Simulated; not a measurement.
# GeH2 (singlet): one geometry, many settings at distance Ge1–H3 = 3.443 Å

What do other methods and options give for GeH2 (singlet) at this geometry, and how long do they take?

Method: the settings change from run to run; program: unnamed code, Gaussian basis.

17 further runs of the same task are left out: 1 for a mislabelled method, 13 that didn't finish, 3 set aside as unsound or not needed.

## Step 1: The system

The geometry derives from a PBE0/def2-TZVP stationary point (not a proven minimum). One bond is set to the value named and the two fragments are kept rigid. No spin-orbit coupling is included. The filled d shell of Ge may be among the frozen orbitals whatever the setting's name suggests; the logs give the count.

3 atoms, charge 0, spin multiplicity 1.

Atoms are counted from 1 here; the program's logs count them from 0.

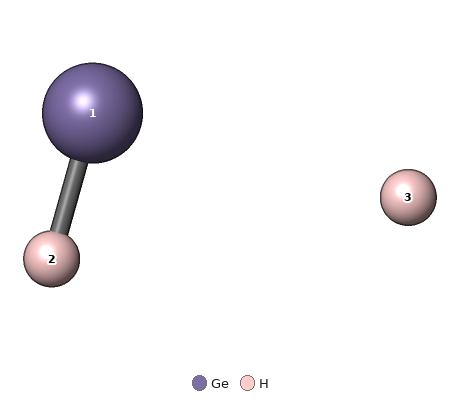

The geometry (germanium purple, hydrogen pink); atoms are numbered from 1 in the order of the file.

## Step 2: BCCD on UHF/cc-pVDZ

Contents of in.yaml:

```yaml
crystal:
  periodic: [false, false, false]
  atoms:
    - {symbol: Ge, position_ang: [0.000000, -0.047817, -0.017750]}
    - {symbol: H, position_ang: [0.000000, 1.073033, -1.151238]}
    - {symbol: H, position_ang: [0.000000, 2.373052, 2.430441]}
basis:
  gaussian: {orbitals: cc-pVDZ, fitting: {mean_field: def2-universal-jkfit}}
magnetization: {spin_polarized: true, initial_magnetization: 0}
correlation: {method: bccd, electrons: valence}
```

Started as:

```bash
$ dft run in.yaml --threads 1 --pin off --events-out ev --progress --plain --max-ram 2393MiB
```

Output:

```text
Functional definition: HF
  name "HF"
  cite "Fock, Z. Phys. 61, 126 (1930) doi:10.1007/BF01340294"
  parent pbe
  exchange = exact_x
  correlation = 0
302 factors; integrals over basis functions are off by at most 7.1e-1 eV
mean field evaluation 1: about -56496.5843 eV, gradient 9.9e0 eV
mean field evaluation 2: about -56497.8016 eV, gradient 7.2e0 eV
mean field evaluation 4: about -56498.5180 eV, gradient 2.3e-1 eV
mean field evaluation 8: about -56498.9408 eV, gradient 2.7e0 eV
mean field evaluation 16: about -56500.7216 eV, gradient 5.4e-5 eV
mean field evaluation 32: about -56500.7216 eV, gradient 1.3e-6 eV
mean field evaluation 64: about -56500.6845 eV, gradient 3.9e-1 eV
mean field evaluation 96: about -56500.6834 eV, gradient 2.3e-6 eV
mean field evaluation 128: about -56500.6834 eV, gradient 5.5e-3 eV
mean field evaluation 160: about -56498.3865 eV, gradient 4.2e-4 eV
mean field evaluation 192: about -56498.2578 eV, gradient 1.3e-1 eV
mean field evaluation 224: about -56500.6834 eV, gradient 5.9e-3 eV
mean field evaluation 256: about -56498.4270 eV, gradient 5.0e-3 eV
mean field evaluation 288: about -56497.0779 eV, gradient 7.8e-4 eV
mean field evaluation 320: about -56500.6834 eV, gradient 9.1e-3 eV
mean field evaluation 352: about -56496.2819 eV, gradient 1.5e0 eV
mean field evaluation 384: about -56500.6820 eV, gradient 5.9e-2 eV
mean field evaluation 416: about -56498.3865 eV, gradient 2.7e-2 eV
mean field evaluation 448: about -56498.4270 eV, gradient 5.9e-4 eV
mean field evaluation 480: about -56500.6834 eV, gradient 7.5e-7 eV
mean field -56500.72158713 eV, -2076.3632207626 hartree, gradient 9.1e-7 eV, S^2 0.973426; 20 other end points of the search recorded, 0 dependent functions left out
determinant -56500.72158713 eV, -2076.3632207626 hartree, with singles and doubles -56503.42825061 eV, -2076.4626888106 hartree
determinant -56500.68341938 eV, -2076.3618181237 hartree, with singles and doubles -56503.36644862 eV, -2076.4604176296 hartree
determinant -56498.42704329 eV, -2076.2788978315 hartree, with singles and doubles -56500.89696927 eV, -2076.3696659370 hartree
determinant -56498.38654062 eV, -2076.2774093858 hartree, with singles and doubles -56500.98345867 eV, -2076.3728443639 hartree
determinant -56498.25753231 eV, -2076.2726684178 hartree, with singles and doubles -56500.82069056 eV, -2076.3668627464 hartree
determinant -56500.72158713 eV, -2076.3632207626 hartree, with singles and doubles -56503.44349854 eV, -2076.4632491618 hartree
determinant -56500.68341938 eV, -2076.3618181237 hartree, with singles and doubles -56503.36656294 eV, -2076.4604218308 hartree
9 core orbitals not correlated: weight in the atoms' cores, before any rotation towards them, 1.000 or more for the frozen orbitals, at most 0.000 for the correlated occupied ones
reference -56500.72158713 eV, -2076.3632207626 hartree; 8, 8 occupied and 20, 20 virtual orbitals, 302 factors
second order -2.10526864 eV of doubles, -0.00000000 eV of singles
cycle   1  -2.72054954 eV  change    1.4e-3 eV  update   8.2e-3
cycle   2  -2.71777104 eV  change    2.8e-3 eV  update   2.8e-3
cycle   3  -2.71701954 eV  change    7.5e-4 eV  update   1.3e-3
cycle   4  -2.71722870 eV  change   -2.1e-4 eV  update   5.9e-4
cycle   5  -2.71734683 eV  change   -1.2e-4 eV  update   3.7e-4
cycle   6  -2.71738075 eV  change   -3.4e-5 eV  update   3.1e-4
cycle   7  -2.71763707 eV  change   -2.6e-4 eV  update   2.9e-4
cycle   8  -2.71804822 eV  change   -4.1e-4 eV  update   2.3e-4
cycle   9  -2.71830687 eV  change   -2.6e-4 eV  update   1.5e-4
cycle  10  -2.71840328 eV  change   -9.6e-5 eV  update   7.0e-5
cycle  11  -2.71843084 eV  change   -2.8e-5 eV  update   3.5e-5
cycle  12  -2.71844629 eV  change   -1.5e-5 eV  update   1.8e-5
Total energy: -56503.44003342 eV, -2076.4631218210 hartree
```

Wall time 4.8 s (1 thread of Intel Xeon Platinum 8488C, shared host).

From the report: ⟨S²⟩ of the determinant 0.973 (pure singlet: 0.00); correlation -2.7184 eV; largest double amplitude 0.15. The determinant is far from a pure spin state, so its energy mixes those of several spin states (harmless only where they are near-degenerate, as at dissociation).

## Step 3: CCSD on UHF/STO-3G

Edit in.yaml of step 2 so:

```diff
@@ -7,4 +7,6 @@
 basis:
-  gaussian: {orbitals: cc-pVDZ, fitting: {mean_field: def2-universal-jkfit}}
+  gaussian: {orbitals: STO-3G}
 magnetization: {spin_polarized: true, initial_magnetization: 0}
-correlation: {method: bccd, electrons: valence}
+correlation: {method: ccsd, electrons: outside_noble_gas}
+accuracy: high
+scf: {lower_state_search: off}
```

Launched as before.

Output:

```text
Functional definition: HF
  name "HF"
  cite "Fock, Z. Phys. 61, 126 (1930) doi:10.1007/BF01340294"
  parent pbe
  exchange = exact_x
  correlation = 0
these checks for a lower state are left out or cut short: stability, starts, cluster_reference, orbital_swaps, neighbouring_geometries, increment
228 factors; integrals over basis functions are off by at most 8.3e-9 eV
mean field evaluation 1: about -55848.0276 eV, gradient 6.6e0 eV
mean field evaluation 2: about -55848.0387 eV, gradient 6.6e0 eV
mean field evaluation 4: about -55848.3078 eV, gradient 5.5e0 eV
mean field evaluation 8: about -55848.5318 eV, gradient 5.7e0 eV
mean field evaluation 16: about -55851.9453 eV, gradient 4.8e-6 eV
mean field -55856.49432489 eV, -2052.6883055482 hartree, gradient 1.5e-8 eV, S^2 0.994384; 0 other end points of the search recorded, 0 dependent functions left out
14 core orbitals not correlated, not the lowest: weight in the atoms' cores, before any rotation towards them, 0.838 or more for the frozen orbitals, at most 0.187 for the correlated occupied ones
reference -55856.49432489 eV, -2052.6883055482 hartree; 3, 3 occupied and 3, 3 virtual orbitals, 228 factors
second order -0.54890002 eV of doubles, -0.00000000 eV of singles
cycle   1  -0.75568280 eV  change   -2.1e-1 eV  update   4.9e-2
cycle   2  -0.90573890 eV  change   -1.5e-1 eV  update   2.2e-2
cycle   3  -0.90572613 eV  change    1.3e-5 eV  update   3.4e-3
cycle   4  -0.90706372 eV  change   -1.3e-3 eV  update   1.9e-3
cycle   5  -0.90693270 eV  change    1.3e-4 eV  update   1.5e-3
cycle   6  -0.90730724 eV  change   -3.7e-4 eV  update   1.4e-3
cycle   7  -0.90777210 eV  change   -4.6e-4 eV  update   1.4e-3
cycle   8  -0.91083341 eV  change   -3.1e-3 eV  update   1.4e-3
cycle   9  -0.91071176 eV  change    1.2e-4 eV  update   1.3e-3
cycle  10  -0.92893467 eV  change   -1.8e-2 eV  update   1.3e-3
cycle  11  -0.92499633 eV  change    3.9e-3 eV  update   6.1e-4
cycle  12  -0.93244928 eV  change   -7.5e-3 eV  update   5.3e-4
cycle  13  -0.93100906 eV  change    1.4e-3 eV  update   1.9e-4
cycle  14  -0.93196425 eV  change   -9.6e-4 eV  update   7.5e-5
cycle  15  -0.93195752 eV  change    6.7e-6 eV  update   1.8e-5
cycle  16  -0.93185539 eV  change    1.0e-4 eV  update   1.1e-5
cycle  17  -0.93187492 eV  change   -2.0e-5 eV  update   3.1e-6
cycle  18  -0.93188773 eV  change   -1.3e-5 eV  update   1.1e-6
cycle  19  -0.93187940 eV  change    8.3e-6 eV  update   6.6e-7
cycle  20  -0.93188004 eV  change   -6.3e-7 eV  update   6.1e-8
cycle  21  -0.93187991 eV  change    1.3e-7 eV  update   2.4e-8
cycle  22  -0.93187991 eV  change   -4.1e-9 eV  update   9.4e-9
cycle  23  -0.93187991 eV  change   -1.3e-9 eV  update   2.9e-9
cycle  24  -0.93187991 eV  change   -1.0e-9 eV  update   1.7e-9
cycle  25  -0.93187991 eV  change    3.0e-9 eV  update  6.2e-10
cycle  26  -0.93187991 eV  change   3.6e-10 eV  update  1.3e-10
WARN: these amplitudes may be one of several solutions (largest doubles amplitude 0.53, level shift 0.00 eV)
Total energy: -55857.42620480 eV, -2052.7225515032 hartree
Checks for a lower state left out: stability, starts, cluster_reference, orbital_swaps, neighbouring_geometries, increment
```

Wall time 0.27 s (1 thread of Intel Xeon Platinum 8488C, shared host).

From the report: ⟨S²⟩ of the determinant 0.994 (pure singlet: 0.00); correlation -0.9319 eV; T1 0.022; largest double amplitude 0.53. The determinant is far from a pure spin state, so its energy mixes those of several spin states (harmless only where they are near-degenerate, as at dissociation). The report flags that the cluster equations may have other roots.

## Step 4: HF/cc-pVTZ

Contents of in.yaml:

```yaml
crystal:
  periodic: [false, false, false]
  atoms:
    - {symbol: Ge, position_ang: [0.000000, -0.047817, -0.017750]}
    - {symbol: H, position_ang: [0.000000, 1.073033, -1.151238]}
    - {symbol: H, position_ang: [0.000000, 2.373052, 2.430441]}
basis:
  gaussian: {orbitals: cc-pVTZ}
magnetization: {spin_polarized: false}
hamiltonian: {xc: hf}
output: {orbitals: {seedname: orbitals}}
```

Launched as before.

Output:

```text
Functional definition: HF
  name "HF"
  cite "Fock, Z. Phys. 61, 126 (1930) doi:10.1007/BF01340294"
  parent pbe
  exchange = exact_x
  correlation = 0
587 factors; their error is unknown
mean field evaluation 1: about -56497.9549 eV, gradient 1.4e1 eV
mean field evaluation 2: about -56499.2007 eV, gradient 1.0e1 eV
mean field evaluation 4: about -56499.7317 eV, gradient 5.6e-1 eV
mean field evaluation 8: about -56500.5866 eV, gradient 1.2e0 eV
mean field evaluation 16: about -56500.5879 eV, gradient 8.6e-6 eV
mean field -56500.58792492 eV, -2076.3583087669 hartree, gradient 8.6e-6 eV, S^2 0.000000; 0 other end points of the search recorded, 0 dependent functions left out
reference -56500.58792492 eV, -2076.3583087669 hartree; 17, 17 occupied and 54, 54 virtual orbitals, 587 factors
Total energy: -56500.58792492 eV, -2076.3583087669 hartree
```

It took 0.48 s on 1 thread of Intel Xeon Platinum 8488C, shared host.

## Step 5: CCSD on RHF/STO-3G

Edit in.yaml of step 4 so:

```diff
@@ -7,5 +7,5 @@
 basis:
-  gaussian: {orbitals: cc-pVTZ}
+  gaussian: {orbitals: STO-3G}
 magnetization: {spin_polarized: false}
-hamiltonian: {xc: hf}
-output: {orbitals: {seedname: orbitals}}
+correlation: {method: ccsd, electrons: valence, diis_vectors: 4}
+scf: {omitted_lower_state_checks: [cluster_reference]}
```

Launched as before.

Output:

```text
Functional definition: HF
  name "HF"
  cite "Fock, Z. Phys. 61, 126 (1930) doi:10.1007/BF01340294"
  parent pbe
  exchange = exact_x
  correlation = 0
these checks for a lower state are left out or cut short: cluster_reference
195 factors; integrals over basis functions are off by at most 1.1e-5 eV
mean field evaluation 1: about -55848.0366 eV, gradient 9.4e0 eV
mean field evaluation 2: about -55848.0371 eV, gradient 9.4e0 eV
mean field evaluation 4: about -55848.3070 eV, gradient 7.8e0 eV
mean field evaluation 8: about -55848.5322 eV, gradient 8.1e0 eV
mean field evaluation 16: about -55837.2228 eV, gradient 1.7e1 eV
mean field evaluation 32: about -55849.9152 eV, gradient 2.0e-6 eV
mean field evaluation 64: about -55851.9129 eV, gradient 5.7e-1 eV
mean field -55851.94524380 eV, -2052.5211299016 hartree, gradient 3.3e-6 eV, S^2 0.000000; 6 other end points of the search recorded, 0 dependent functions left out; unrestricted orbitals would lower it
9 core orbitals not correlated: weight in the atoms' cores, before any rotation towards them, 1.000 or more for the frozen orbitals, at most 0.000 for the correlated occupied ones
reference -55851.94524380 eV, -2052.5211299016 hartree; 8, 8 occupied and 3, 3 virtual orbitals, 195 factors
second order -3.45520927 eV of doubles, -0.00000000 eV of singles
cycle   1  -2.38671322 eV  change    -1.0e0 eV  update   1.5e-1
cycle   2  -3.15762604 eV  change   -7.7e-1 eV  update   1.3e-1
cycle   3  -3.74672056 eV  change   -5.9e-1 eV  update   1.2e-1
cycle   4  -4.19877565 eV  change   -4.5e-1 eV  update   9.4e-2
cycle   5  -4.54434213 eV  change   -3.5e-1 eV  update   7.5e-2
cycle   6  -4.80580194 eV  change   -2.6e-1 eV  update   5.8e-2
cycle   7  -5.58366110 eV  change   -7.8e-1 eV  update   4.4e-2
cycle   8  -5.39033034 eV  change    1.9e-1 eV  update   6.9e-3
cycle   9  -5.46883394 eV  change   -7.9e-2 eV  update   1.0e-2
cycle  10  -5.54495256 eV  change   -7.6e-2 eV  update   4.4e-3
cycle  11  -5.52157062 eV  change    2.3e-2 eV  update   2.6e-3
cycle  12  -5.51845667 eV  change    3.1e-3 eV  update   2.8e-4
cycle  13  -5.51873564 eV  change   -2.8e-4 eV  update   9.6e-5
cycle  14  -5.51882708 eV  change   -9.1e-5 eV  update   5.5e-5
cycle  15  -5.51866152 eV  change    1.7e-4 eV  update   2.6e-5
cycle  16  -5.51862492 eV  change    3.7e-5 eV  update   1.2e-5
cycle  17  -5.51860480 eV  change    2.0e-5 eV  update   9.0e-6
cycle  18  -5.51860969 eV  change   -4.9e-6 eV  update   2.7e-6
cycle  19  -5.51861113 eV  change   -1.4e-6 eV  update   1.4e-6
WARN: these amplitudes may be one of several solutions (largest doubles amplitude 0.87, level shift 11.02 eV)
Total energy: -55857.46385493 eV, -2052.7239351199 hartree
Checks for a lower state left out: cluster_reference
```

Run time: 0.33 s. Hardware: 1 thread of Intel Xeon Platinum 8488C, shared host.

From the report: correlation -5.5186 eV; T1 0.056; largest double amplitude 0.87. The report flags that the cluster equations may have other roots.

## Step 6: BCCD on RHF/aug-cc-pVDZ

Edit in.yaml of step 5 so:

```diff
@@ -7,5 +7,7 @@
 basis:
-  gaussian: {orbitals: STO-3G}
+  gaussian: {orbitals: aug-cc-pVDZ}
 magnetization: {spin_polarized: false}
-correlation: {method: ccsd, electrons: valence, diis_vectors: 4}
+correlation: {method: bccd, electrons: outside_noble_gas}
+accuracy: high
 scf: {omitted_lower_state_checks: [cluster_reference]}
+output: {forces: true}
```

Launched as before.

Output:

```text
Functional definition: HF
  name "HF"
  cite "Fock, Z. Phys. 61, 126 (1930) doi:10.1007/BF01340294"
  parent pbe
  exchange = exact_x
  correlation = 0
these checks for a lower state are left out or cut short: cluster_reference
1004 factors; integrals over basis functions are off by at most 4.6e-9 eV
mean field evaluation 1: about -56497.1392 eV, gradient 1.3e1 eV
mean field evaluation 2: about -56497.1429 eV, gradient 1.3e1 eV
mean field evaluation 4: about -56498.7079 eV, gradient 1.4e0 eV
mean field evaluation 8: about -56498.7305 eV, gradient 2.8e-4 eV
mean field -56498.73054423 eV, -2076.2900512854 hartree, gradient 1.3e-8 eV, S^2 0.000000; 0 other end points of the search recorded, 0 dependent functions left out; unrestricted orbitals would lower it
14 core orbitals not correlated: weight in the atoms' cores, before any rotation towards them, 1.000 or more for the frozen orbitals, at most 0.000 for the correlated occupied ones
reference -56498.73054423 eV, -2076.2900512854 hartree; 3, 3 occupied and 37, 37 virtual orbitals, 1004 factors
second order -2.84760715 eV of doubles, -0.00000000 eV of singles
cycle   1  -3.48916459 eV  change   -7.8e-1 eV  update   1.5e-1
cycle   2  -3.95913353 eV  change   -4.7e-1 eV  update   9.2e-2
cycle   3  -4.36112287 eV  change   -4.0e-1 eV  update   7.8e-2
cycle   4  -4.24828695 eV  change    1.1e-1 eV  update   2.8e-2
cycle   5  -4.32845748 eV  change   -8.0e-2 eV  update   2.4e-2
cycle   6  -4.34810599 eV  change   -2.0e-2 eV  update   7.4e-3
cycle   7  -4.32921491 eV  change    1.9e-2 eV  update   3.9e-3
cycle   8  -4.33299212 eV  change   -3.8e-3 eV  update   1.1e-3
cycle   9  -4.33440753 eV  change   -1.4e-3 eV  update   4.6e-4
cycle  10  -4.33270865 eV  change    1.7e-3 eV  update   3.7e-4
cycle  11  -4.33313157 eV  change   -4.2e-4 eV  update   1.1e-4
cycle  12  -4.33309522 eV  change    3.6e-5 eV  update   3.0e-5
cycle  13  -4.33309497 eV  change    2.5e-7 eV  update   1.1e-5
cycle  14  -4.33310706 eV  change   -1.2e-5 eV  update   4.5e-6
cycle  15  -4.33310840 eV  change   -1.3e-6 eV  update   2.2e-6
cycle  16  -4.33310851 eV  change   -1.1e-7 eV  update   8.1e-7
cycle  17  -4.33310819 eV  change    3.2e-7 eV  update   5.3e-7
cycle  18  -4.33310874 eV  change   -5.5e-7 eV  update   1.9e-7
cycle  19  -4.33310914 eV  change   -4.0e-7 eV  update   1.8e-7
cycle  20  -4.33310757 eV  change    1.6e-6 eV  update   4.4e-7
cycle  21  -4.33310707 eV  change    5.0e-7 eV  update   2.9e-7
cycle  22  -4.33310686 eV  change    2.1e-7 eV  update   6.4e-8
cycle  23  -4.33310692 eV  change   -5.7e-8 eV  update   2.2e-8
cycle  24  -4.33310695 eV  change   -3.5e-8 eV  update   7.8e-9
cycle  25  -4.33310695 eV  change    4.5e-9 eV  update   2.8e-9
cycle  26  -4.33310695 eV  change   -1.1e-9 eV  update  9.9e-10
cycle  27  -4.33310695 eV  change   -1.7e-9 eV  update  4.6e-10
cycle  28  -4.33310695 eV  change   3.1e-10 eV  update  1.8e-10
WARN: these amplitudes may be one of several solutions (largest doubles amplitude 0.50, level shift 0.77 eV)
the calculation of the forces begins
mean field evaluation 16: about -56498.7305 eV, gradient 1.3e-8 eV
Total energy: -56503.06365118 eV, -2076.4492900288 hartree
Atom 0 at     0.000000    -0.047817    -0.017750 Å, force    -0.000000     0.294196     0.567912 eV/Å
Atom 1 at     0.000000     1.073033    -1.151238 Å, force    -0.000000     0.141066    -0.114875 eV/Å
Atom 2 at     0.000000     2.373052     2.430441 Å, force     0.000000    -0.435263    -0.453038 eV/Å
Dipole moment:    -0.000000    -0.203301    -0.185763 e Å
Checks for a lower state left out: cluster_reference
```

Run time: 4.4 s. Hardware: 1 thread of Intel Xeon Platinum 8488C, shared host.

From the report: correlation -4.3331 eV; largest double amplitude 0.50. The report flags that the cluster equations may have other roots.

## Step 7: NEVPT4(SD)(4,4)/6-31G

Contents of in.yaml:

```yaml
crystal:
  periodic: [false, false, false]
  atoms:
    - {symbol: Ge, position_ang: [0.000000, -0.047817, -0.017750]}
    - {symbol: H, position_ang: [0.000000, 1.073033, -1.151238]}
    - {symbol: H, position_ang: [0.000000, 2.373052, 2.430441]}
basis:
  gaussian: {orbitals: 6-31G}
correlation: {method: fic_nevpt4_sd, electrons: valence, active_space: {window: {electrons: 4, orbitals: 4}}}
scf: {lower_state_search: off}
```

Same command.

Output:

```text
Functional definition: HF
  name "HF"
  cite "Fock, Z. Phys. 61, 126 (1930) doi:10.1007/BF01340294"
  parent pbe
  exchange = exact_x
  correlation = 0
these checks for a lower state are left out or cut short: stability, starts, cluster_reference, orbital_swaps, neighbouring_geometries, increment
317 factors; integrals over basis functions are off by at most 6.0e-4 eV
mean field evaluation 1: about -56488.1521 eV, gradient 1.3e1 eV
mean field evaluation 2: about -56488.1516 eV, gradient 1.3e1 eV
mean field evaluation 4: about -56489.9980 eV, gradient 1.6e0 eV
mean field evaluation 8: about -56490.0146 eV, gradient 4.8e-4 eV
mean field -56490.01462845 eV, -2075.9697472883 hartree, gradient 2.2e-6 eV, S^2 0.000000; 0 other end points of the search recorded, 0 dependent functions left out
reference -56490.01462845 eV, -2075.9697472883 hartree; 17, 17 occupied and 16, 16 virtual orbitals, 317 factors
state -56492.66496528 eV, -2076.0671453702 hartree
state -56492.66496528 eV, -2076.0671453702 hartree; corrected -56497.46350224 eV, -2076.2434883513 hartree
Total energy: -56497.46350224 eV, -2076.2434883513 hartree
Checks for a lower state left out: stability, starts, cluster_reference, orbital_swaps, neighbouring_geometries, increment
```

It took 0.72 s on 1 thread of Intel Xeon Platinum 8488C, shared host.

From the report: 18 determinants; active occupations 1.96, 1.41, 0.59, 0.04.

(Part 1 of 2 ends here.)
